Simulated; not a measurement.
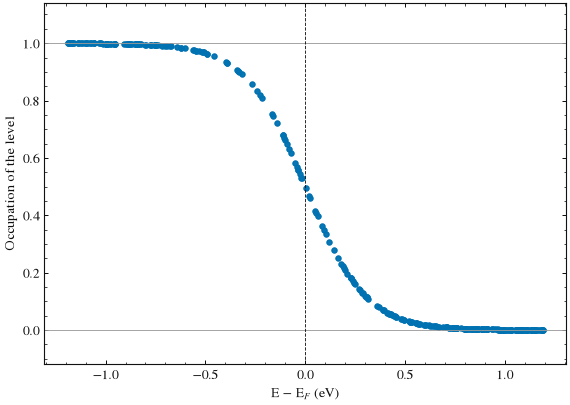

Occupations of the one-electron levels of the k mesh against their energy, from a run on Cr, space group Im-3m, 1 atom in the cell, with the program.

### Name the smearing function and its width.

Fermi-Dirac smearing with a width of 0.15 eV. The occupations stay between 0 and 1 and have long exponential tails; the slope at the Fermi level is 1/(4 × width).

The run behind this took 2.5 s of wall time on one thread of AMD EPYC 9R45 (Zen 5). The host was shared, so the time is rough. The program was a development build.
